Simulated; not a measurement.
# Mg_i (void) (+2) in a 54-atom cell of GaN (F-43m)

Wanted: the geometry of Mg_i (void) at charge +2 in GaN (F-43m), and the states that it brings. We take a cell of 54 host atoms with 1 Mg put in.

Calculated with an electronic-structure code; plane-wave PAW DFT, r2SCAN; relaxation and single points of a defect supercell at fixed charge in a uniform background.

## 1. Starting point

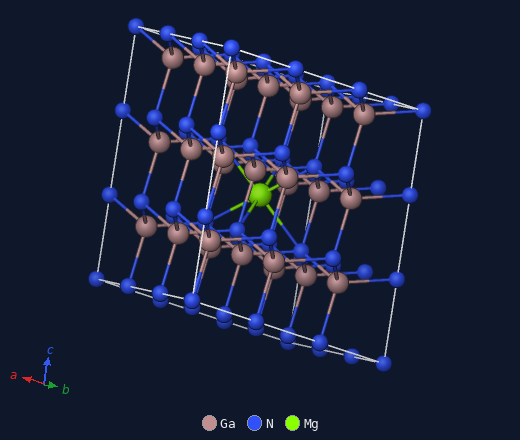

Start, viewed from a free direction; gallium pink, nitrogen blue, magnesium green. Bonds to atoms that aren't drawn are left out. Some periodic images of atoms are drawn too.

The cell holds 55 atoms: 27 Ga, 27 N and 1 Mg. Cell: a = 9.542 Å, b = 9.542 Å, c = 9.542 Å, α = 60.0°, β = 60.0°, γ = 60.0°. It derives from GaN (space group F-43m). Nearest the centre at fractional (0.250, 0.250, 0.917): Mg55 at 0.00 Å, Ga25 at 1.95 Å, Ga7 at 1.95 Å, Ga19 at 1.95 Å, Ga29 at 1.95 Å, N20 at 2.25 Å, N8 at 2.25 Å, N2 at 2.25 Å. The cell carries charge +2.

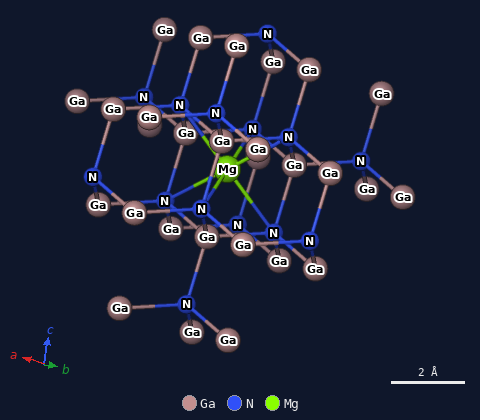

The atoms within 5 Å of the centre.

As a file:

```xyz
55
Lattice="0.0000 6.7473 6.7473 6.7473 0.0000 6.7473 6.7473 6.7473 0.0000" Properties=species:S:1:pos:R:3 pbc="T T T"
Ga    0.0000    0.0000    0.0000
N     1.1245    1.1245    1.1245
Ga    2.2491    2.2491    0.0000
N     3.3736    3.3736    1.1245
Ga    4.4982    4.4982    0.0000
N     5.6227    5.6227    1.1245
Ga    2.2491    0.0000    2.2491
N     3.3736    1.1245    3.3736
Ga    4.4982    2.2491    2.2491
N     5.6227    3.3736    3.3736
Ga    6.7473    4.4982    2.2491
N     7.8718    5.6227    3.3736
Ga    4.4982    0.0000    4.4982
N     5.6227    1.1245    5.6227
Ga    6.7473    2.2491    4.4982
N     7.8718    3.3736    5.6227
Ga    8.9964    4.4982    4.4982
N    10.1209    5.6227    5.6227
Ga    0.0000    2.2491    2.2491
N     1.1245    3.3736    3.3736
Ga    2.2491    4.4982    2.2491
N     3.3736    5.6227    3.3736
Ga    4.4982    6.7473    2.2491
N     5.6227    7.8718    3.3736
Ga    2.2491    2.2491    4.4982
N     3.3736    3.3736    5.6227
Ga    4.4982    4.4982    4.4982
N     5.6227    5.6227    5.6227
Ga    6.7473    6.7473    4.4982
N     7.8718    7.8718    5.6227
Ga    4.4982    2.2491    6.7473
N     5.6227    3.3736    7.8718
Ga    6.7473    4.4982    6.7473
N     7.8718    5.6227    7.8718
Ga    8.9964    6.7473    6.7473
N    10.1209    7.8718    7.8718
Ga    0.0000    4.4982    4.4982
N     1.1245    5.6227    5.6227
Ga    2.2491    6.7473    4.4982
N     3.3736    7.8718    5.6227
Ga    4.4982    8.9964    4.4982
N     5.6227   10.1209    5.6227
Ga    2.2491    4.4982    6.7473
N     3.3736    5.6227    7.8718
Ga    4.4982    6.7473    6.7473
N     5.6227    7.8718    7.8718
Ga    6.7473    8.9964    6.7473
N     7.8718   10.1209    7.8718
Ga    4.4982    4.4982    8.9964
N     5.6227    5.6227   10.1209
Ga    6.7473    6.7473    8.9964
N     7.8718    7.8718   10.1209
Ga    8.9964    8.9964    8.9964
N    10.1209   10.1209   10.1209
Mg    7.8718    7.8718    3.3736
```

The host's dielectric constants go in as inputs: 6.00 for the electrons alone, 10.56 with the ions, computed on the host (DFPT, PBEsol, on the r2SCAN cell), and a cell off the functional's own equilibrium shifts the ionic part.

The cell's shortest repeat is 9.5 Å.

## 2. Geometry, r2SCAN

Random displacements of about 0.05 Å break the site symmetry at the start, so that the relaxation can reach a distorted minimum if there is one. Forces are taken on a 2×2×2 shifted mesh. The cell holds 2 electrons fewer than the neutral one, with a uniform background that keeps it neutral on the whole.

The input, qp2.relax/input.yaml:

```yaml
crystal:
  lattice:
    - [0.0, 2.24909694, 2.24909694]
    - [2.24909694, 0.0, 2.24909694]
    - [2.24909694, 2.24909694, 0.0]
  atoms:
    - { symbol: Ga, position: [0.0, 0.0, 0.0] }
    - { symbol: "N", position: [0.25, 0.25, 0.25] }
  supercell: [3, 3, 3]
  defects: [{ interstitial: { symbol: Mg, position: [0.25, 0.25, 0.916667] } }]
total_charge: 2
basis:
  ecutwfc: 500
  xc_grid: 2
hamiltonian:
  xc: r2scan
  pseudopotentials: { kind: paw, paw: { folder: soft_1 } }
kpoints:
  mp_grid: { grid: [2, 2, 2], shift: [0.5, 0.5, 0.5] }
scf:
  occupations: { method: fixed }
  max_iter: 100
output:
  forces: true
  charged_corrections: { epsilon: 6.0, static_epsilon: 10.56 }
relax:
  f_tol: 0.02
  max_steps: 80
  random_displacement: { amplitude: 0.05, seed: 6540 }
checkpoint:
  write: "../qp2.relax.run"
  compress: false
  write_wavefunctions: true
  write_every: 100000
```

Launch:

```sh
$ dft run input.yaml --threads 4 --pin off --max-ram 15073MiB --backend cpu --events-out ev --progress --plain --runs-dir out
```

Numbers of over 12 decimals in the logs are rounded to 6 here.

Log:

```text
[... repeated set-up lines and file paths are left out, and long positions are rounded to six places ...]
Engine: dft, x86_64-unknown-linux-gnu
Pseudopotentials: kind: paw
Pseudopotential: Ga, paw, valence charge 13, recommended cutoff 500 eV (meta_gga), soft_1/Ga.paw
Pseudopotential: N, paw, valence charge 5, recommended cutoff 500 eV (meta_gga), soft_1/N.paw
Pseudopotential: Mg, paw, valence charge 10, recommended cutoff 500 eV (meta_gga), soft_1/Mg.paw
Functional definition: r2SCAN
  parameter k0 = 0.174
  parameter k1 = 0.065
  parameter a1 = 4.9479
  exchange = r2scan_x(k0 = k0, k1 = k1, a1 = a1)
  correlation = r2scan_c
Crystal: 55 atoms, lattice volume = 614.353 Å³
Basis set: ecut = 500 eV, 15593 PW (Γ), exchange–correlation on 144×144×144 points (8 copies of the dense FFT grid, shifted against one another)
Bands: 302, of which v1, the nominal top of the filled ones, is band 247 counted from 1 (246 counted from 0)
Symmetry: 1 space group operations
k-points: 4 of 8 (time reversal used)
Non-local potential: Ga, projectors of the file, l = 0: 2, l = 1: 2, l = 2: 3, l = 3: 1
Non-local potential: N, projectors of the file, l = 0: 2, l = 1: 2, l = 2: 1
Non-local potential: Mg, projectors of the file, l = 0: 3, l = 1: 2, l = 2: 1
PAW form: soft (Blöchl's): semilocal exchange-correlation on the pseudo side does not see the compensation charge
PAW frozen core: Ga, regenerated for the run's functional (the file was generated under x = pbe(κ = 0.804, μ = 0.219515), c = pbe(β = 0.066725))
PAW frozen core: N, regenerated for the run's functional (the file was generated under x = pbe(κ = 0.804, μ = 0.219515), c = pbe(β = 0.066725))
PAW frozen core: Mg, regenerated for the run's functional (the file was generated under x = pbe(κ = 0.804, μ = 0.219515), c = pbe(β = 0.066725))
PAW one-centre angular grid: Ga, 590 points (default); XC on 160 Gauss nodes
PAW one-centre angular grid: N, 302 points (default); XC on 160 Gauss nodes
PAW one-centre angular grid: Mg, 302 points (default); XC on 224 Gauss nodes
Initial density: superposition of atomic densities (chi_scale 0.1, normalization cell, long waves kept (reshape's long-wave potential 0.24 eV rms))
Initial wavefunctions: pseudopotential atomic-orbital guess
Functional: x = r2scan, c = r2scan; τ floored in thin density (d = 2e-4 eV/Å³)
SCF iter   1: F=—  HF=-114714.811880 eV  |F-HF|=—  |Δ(HF+E_count)|=         —  Δρ=1.26e-1  dr2=7.25e1  dr2_τ=7.30e0  ethr=3.10e-3  ⟨swp⟩=5.0  Hψ=3501  notcnv=0  defer=212
preconditioner: auto → Resta (q_TF=auto, 2.631 Å⁻¹)  ε∞=4.3  [insulator: Δε(μ)=2.802 eV  Ē_g=18.106 eV  n_scr=168 (ndim 8)  ℏωp=33.0 eV  f_vac=0.000  ε∞_Penn≈4.3]
SCF iter   2: F=—  HF=-114697.879400 eV  |F-HF|=—  |Δ(HF+E_count)|=    1.69e1  Δρ=5.52e-2  dr2=1.14e1  dr2_τ=9.12e-1  ethr=3.10e-3  ⟨swp⟩=3.0  Hψ=2319  notcnv=0  defer=210
SCF iter   3: F=—  HF=-114698.038606 eV  |F-HF|=—  |Δ(HF+E_count)|=   1.59e-1  Δρ=1.79e-2  dr2=1.67e0  dr2_τ=1.23e-1  ethr=2.31e-3  ⟨swp⟩=2.8  Hψ=1356  notcnv=0  defer=209
SCF iter   4: F=—  HF=-114697.913723 eV  |F-HF|=—  |Δ(HF+E_count)|=   1.25e-1  Δρ=4.86e-3  dr2=8.93e-2  dr2_τ=5.49e-3  ethr=3.37e-4  ⟨swp⟩=3.0  Hψ=2312  notcnv=0  defer=203
SCF iter   5: F=—  HF=-114697.969581 eV  |F-HF|=—  |Δ(HF+E_count)|=   5.59e-2  Δρ=2.08e-3  dr2=2.53e-2  dr2_τ=3.82e-3  ethr=1.81e-5  ⟨swp⟩=2.8  Hψ=1995  notcnv=0  defer=212
SCF iter   6: F=—  HF=-114697.961196 eV  |F-HF|=—  |Δ(HF+E_count)|=   8.39e-3  Δρ=4.92e-4  dr2=1.33e-3  dr2_τ=6.69e-5  ethr=5.12e-6  ⟨swp⟩=2.8  Hψ=1995  notcnv=0  defer=212
SCF iter   7: F=—  HF=-114697.960935 eV  |F-HF|=—  |Δ(HF+E_count)|=   2.61e-4  Δρ=1.69e-4  dr2=1.21e-4  dr2_τ=1.58e-5  ethr=2.70e-7  ⟨swp⟩=2.0  Hψ=2188  notcnv=0  defer=212
SCF iter   8: F=—  HF=-114697.961042 eV  |F-HF|=—  |Δ(HF+E_count)|=   1.07e-4  Δρ=6.11e-5  dr2=1.58e-5  dr2_τ=1.53e-6  ethr=2.46e-8  ⟨swp⟩=2.0  Hψ=1984  notcnv=0  defer=212
SCF iter   9: F=-114697.961054 eV  HF=-114697.961054 eV  |F-HF|=4.68e-7  |Δ(HF+E_count)|=   1.25e-5  Δρ=2.05e-5  dr2=2.18e-6  dr2_τ=2.37e-7  ethr=2.02e-9  ⟨swp⟩=4.0  Hψ=3388  notcnv=0
SCF 1 converged in 9 iterations: F = -114697.961054 eV  dr2 = 2.18e-6
  greatest PAW one-centre occupation: 1.000 electrons in one spin orbital (limit 2), on the Mg atom at site 54 (counted from 0), in its partial waves of l = 0
relax step   1: F+E_penalty+E_count = -114697.96105376 eV  Δ(F+E_penalty+E_count) = +0.000e0 eV  max|allowed force component| = 8.277e0 eV/Å  Δτ_max = 0.0000 Å  (9 SCF iters, dr2 threshold 1.00e-5 eV, accepted)
[... the SCF cycles and remarks between the steps are left out from here to the last step ...]
relax step   2: F+E_penalty+E_count = -114705.31970969 eV  Δ(F+E_penalty+E_count) = -7.359e0 eV  max|allowed force component| = 3.107e0 eV/Å  Δτ_max = 0.1953 Å  (7 SCF iters, dr2 threshold 1.00e-4 eV, accepted)
relax step   3: F+E_penalty+E_count = -114706.83072536 eV  Δ(F+E_penalty+E_count) = -1.511e0 eV  max|allowed force component| = 3.653e-1 eV/Å  Δτ_max = 0.1351 Å  (6 SCF iters, dr2 threshold 1.00e-4 eV, accepted)
relax step   4: F+E_penalty+E_count = -114706.88711116 eV  Δ(F+E_penalty+E_count) = -5.639e-2 eV  max|allowed force component| = 5.487e-2 eV/Å  Δτ_max = 0.0349 Å  (6 SCF iters, dr2 threshold 8.34e-6 eV, accepted)
SCF iter   1: F=—  HF=-114706.887506 eV  |F-HF|=—  |Δ(HF+E_count)|=         —  Δρ=1.99e-4  dr2=2.26e-4  dr2_τ=8.81e-4  ethr=6.55e-7  ⟨swp⟩=4.0  Hψ=2724  notcnv=0  defer=212
SCF iter   2: F=—  HF=-114706.887567 eV  |F-HF|=—  |Δ(HF+E_count)|=   6.06e-5  Δρ=1.03e-4  dr2=4.88e-5  dr2_τ=1.17e-6  ethr=4.57e-8  ⟨swp⟩=2.0  Hψ=2261  notcnv=0  defer=201
SCF iter   3: F=—  HF=-114706.887535 eV  |F-HF|=—  |Δ(HF+E_count)|=   3.22e-5  Δρ=2.46e-5  dr2=3.39e-6  dr2_τ=5.36e-7  ethr=9.88e-9  ⟨swp⟩=2.0  Hψ=1965  notcnv=0  defer=201
SCF iter   4: F=—  HF=-114706.887535 eV  |F-HF|=—  |Δ(HF+E_count)|=   6.73e-8  Δρ=8.47e-6  dr2=3.07e-7  dr2_τ=1.93e-8  ethr=6.85e-10  ⟨swp⟩=2.0  Hψ=1987  notcnv=0  defer=201
SCF iter   5: F=-114706.887535 eV  HF=-114706.887535 eV  |F-HF|=2.33e-8  |Δ(HF+E_count)|=   5.33e-8  Δρ=3.50e-6  dr2=5.98e-8  dr2_τ=3.43e-9  ethr=2.02e-11  ⟨swp⟩=4.0  Hψ=4005  notcnv=0
SCF 5 converged in 5 iterations: F = -114706.887535 eV  dr2 = 5.98e-8
relax step   5: F+E_penalty+E_count = -114706.88753464 eV  Δ(F+E_penalty+E_count) = -4.235e-4 eV  max|allowed force component| = 1.932e-3 eV/Å  Δτ_max = 0.0029 Å  (5 SCF iters, accepted)
NSCF: frozen V_eff on 4 k-points
the band table was solved once a step of the walk had ended and its energy, with any forces and stress, was formed, with the checks that follow a solve (4804 applications of the Hamiltonian). They found nothing against the state; [...]
iter 1 solved again at ethr=1.21e-11 eV; its pass at ethr=3.10e-3 eV (dr2=5.98e-8 eV) is discarded
SCF iter   1: F=—  HF=-114706.887535 eV  |F-HF|=—  |Δ(HF+E_count)|=         —  Δρ=3.50e-6  dr2=5.98e-8  dr2_τ=3.43e-9  ethr=1.21e-11  ⟨swp⟩=1.0  Hψ=3364  notcnv=0
SCF iter   2: F=-114706.887535 eV  HF=-114706.887535 eV  |F-HF|=2.30e-9  |Δ(HF+E_count)|=   4.80e-9  Δρ=1.91e-6  dr2=2.07e-8  dr2_τ=6.13e-10  ethr=1.21e-11  ⟨swp⟩=3.8  Hψ=3215  notcnv=0
SCF 6 converged in 2 iterations: F = -114706.887535 eV  dr2 = 2.07e-8
NSCF: frozen V_eff on 4 k-points
the band table was solved once a step of the walk had ended and its energy, with any forces and stress, was formed, with the checks that follow a solve (3600 applications of the Hamiltonian). They found nothing against the state; [...]
SCF converged after 2 iterations
Free energy (F): -114706.887535 eV
Harris-Foulkes:  -114706.887535 eV  (|F-HF|=2.30e-9)
Internal energy: -114706.887535 eV  (E = F + TS)
E sigma→0 (E₀):  -114706.887535 eV
Fermi energy:    9.644703 eV
--- Per-component energies (eV) ---
  E_band       = -621.046069
  E_kinetic    = 6550.148092
  E_local      = -39349.863003  (includes V_loc(G=0)·N_el)
  E_nonlocal   = -1242.195210
  E_hartree    = 24631.734232
  E_xc         = -3140.854849
  E_vxc        = -3798.968907  (∫ρ·V_xc dr)
  E_paw        = -58113.983266  (= ΣΔE_a)
  E_vpaw       = -12250.830576  (= ΣTr[D̂ρ^β])
  E_aug_tail   = 0.000573  (compensation charges beyond the density's cutoff)
  E_vtau       = 207.194713  (kinetic-family band-sum trace: ∫τ·v_τ [+ j·A + Jᵃ·Aᵃ] dr)
  E_ewald      = -44023.416882
  E_core_change = -18.457222  (= ΣΔE_core)
  E_smearing   = -0.000000  (= −TS)
  E_closure    = -0.000000  (closes the sum)
  E_deformation_potential = 36.964251  (in the stress; not in F)
  Σ components = -114706.887535   (vs F -114706.887535, Δ=0.00e0)
--- Forces (eV/Å), atoms counted from 1 ---
  atom   1  Ga     0.00089735     0.00118735     0.00119516
  atom   2  N     -0.00077741     0.00081781    -0.00040971
  [... 4 atoms left out ...]
  atom   7  Ga    -0.00016684    -0.00095727    -0.00103865
  atom   8  N      0.00195381     0.00076128     0.00077550
  [... 3 atoms left out ...]
  atom  12  N     -0.00018365    -0.00093098     0.00039198
  [... 6 atoms left out ...]
  atom  19  Ga     0.00156962    -0.00076024     0.00001954
  atom  20  N     -0.00010054     0.00061968    -0.00003491
  [... 4 atoms left out ...]
  atom  25  Ga    -0.00141743    -0.00083778    -0.00050947
  [... 3 atoms left out ...]
  atom  29  Ga     0.00128160    -0.00017666    -0.00034599
  atom  30  N      0.00061170     0.00024455     0.00095007
  [... 24 atoms left out ...]
  atom  55  Mg    -0.00011131     0.00023235     0.00040305
  max |Σ_I F_I| component: 1.11e-3 eV/Å
--- Charged-cell corrections in eV (Makov–Payne, q = +2.000 e, ε = 10.560) ---
  F (periodic)     = -114706.887535  (uncorrected; the corrections below are reported, never added to it)
  E_corr1          = +0.926584  (monopole, q²α_M/2εL)
  F Makov-Payne    = -114705.960951  (F + E_corr1; no measured alignment; for a localised charge, not one spread in a band: unchecked)
  no potential alignment in this run, which stands beside a crystal: run the host's input off dft write-host-input, and read the two finished runs by dft place-levels (neither reads a slab, a wire or a sheet, whose cell leaves a vacuum)
--- Band table (eV) ---
  k-point 0: bands = ["-67.9182", "-33.0524", "-33.0520", "-33.0520", [... 294 left out ...] "19.2410", "19.7518", "20.0933", "20.0934"]
  k-point 1: bands = ["-67.9182", "-33.0524", "-33.0520", "-33.0520", [... 294 left out ...] "19.1432", "19.3406", "19.4774", "19.6719"]
  [... further k-points left out ...]
--- Relaxed structure (5 steps of the walk, 5 accepted, 0 SCFs on fresh bases) ---
  F+E_penalty+E_count = -114706.88753464 eV   max|allowed force component| = 1.932e-3 eV/Å
  atoms:
    - { symbol: Ga, position: [-4.228428953830188e-5, -0.000158, -0.001531] }
    - { symbol: N, position: [0.087613, 0.087509, 0.078788] }
    [... 4 atoms left out ...]
    - { symbol: Ga, position: [-0.035640, 0.345005, 0.011658] }
    - { symbol: N, position: [0.087624, 0.412120, 0.078779] }
    [... 3 atoms left out ...]
    - { symbol: N, position: [0.087624, 0.412127, 0.754161] }
    [... 6 atoms left out ...]
    - { symbol: Ga, position: [0.345126, -0.035766, 0.011655] }
    - { symbol: N, position: [0.412244, 0.087502, 0.078787] }
    [... 4 atoms left out ...]
    - { symbol: Ga, position: [0.345147, 0.345029, 0.011697] }
    [... 3 atoms left out ...]
    - { symbol: Ga, position: [0.345132, 0.344993, 0.630887] }
    - { symbol: N, position: [0.412248, 0.412120, 0.754159] }
    [... 24 atoms left out ...]
    - { symbol: Mg, position: [0.249952, 0.249830, 0.916485] }
```

Elapsed: 3.1 min, on 4 threads of AMD EPYC 7R13 (Zen 3), shared host; peak memory 5.4 GiB; 12 min of CPU time.

Step by step:

| step | energy less that of the first step (eV) | largest force component (eV/Å) |
| --- | --- | --- |
| 1 | 0.0000 | 8.2767 |
| 2 | -7.3587 | 3.1073 |
| 3 | -8.8697 | 0.3653 |
| 4 | -8.9261 | 0.0549 |
| 5 | -8.9265 | 0.0019 |

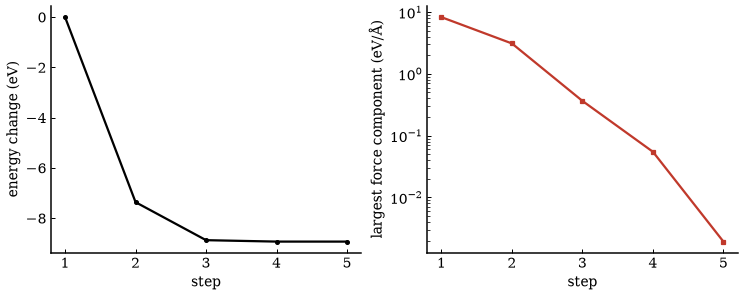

Energy and largest force along the relaxation.

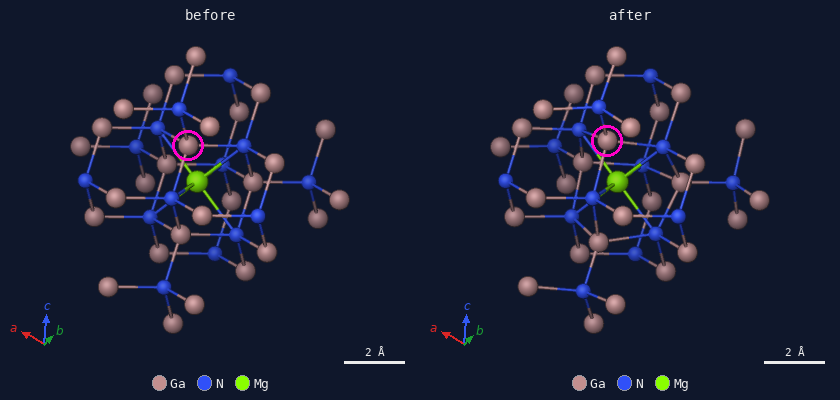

Before and after: the atoms that start within 5 Å of the centre. Ga25, which moves most, is ringed if it is among them.

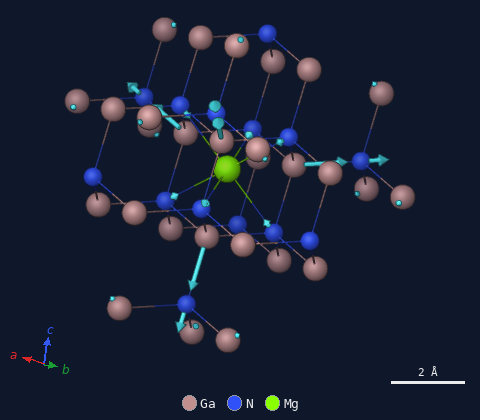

Displacements in the relaxation from the typed sites near the centre, exaggerated, the mean shift taken out; the longest in the cell stands for 0.28 Å.

The atoms that moved most (Å, from the sites as typed, ahead of the random displacement, the mean shift of all atoms taken out):

| atom | dx | dy | dz | length |
| --- | --- | --- | --- | --- |
| Ga25 | 0.160 | 0.160 | 0.160 | 0.278 |
| Ga29 | -0.160 | -0.160 | 0.160 | 0.277 |
| Ga19 | -0.160 | 0.160 | -0.160 | 0.277 |
| Ga7 | 0.160 | -0.160 | -0.160 | 0.277 |
| N26 | 0.076 | 0.076 | 0.076 | 0.131 |
| N28 | -0.075 | -0.075 | 0.075 | 0.130 |
| N44 | 0.075 | -0.075 | -0.075 | 0.130 |
| N32 | -0.075 | 0.075 | -0.075 | 0.130 |

The largest force component ends at 0.0019 eV/Å, within the tolerance of 0.02 eV/Å. The energy fell by 8.93 eV, counted from the randomly displaced start.

Neighbours of Mg55 at the end:

| atom | distance (Å) |
| --- | --- |
| N8 | 2.190 |
| N30 | 2.190 |
| N20 | 2.190 |
| N24 | 2.190 |
| N12 | 2.191 |
| N2 | 2.191 |
| Ga7 | 2.225 |
| Ga19 | 2.225 |
| Ga29 | 2.225 |
| Ga25 | 2.225 |

[end of part 1 of 2]

[Logs are printed without paths, hosts, clocks, repeated set-up lines and the standing remarks that a program may print on its own settings, such as how far it seeks lower states.]

[Hosts, paths, dates, database ids (printed as entryN), source tags and the programs' standing remarks are cut or masked in the printed files.]

[A defect's name tells the site on which it was built; relaxed atoms can leave that site.]

[For some hosts the program warned that the k-mesh of the response run may be too coarse for force constants and the static dielectric constant; such warnings are not shown here.]
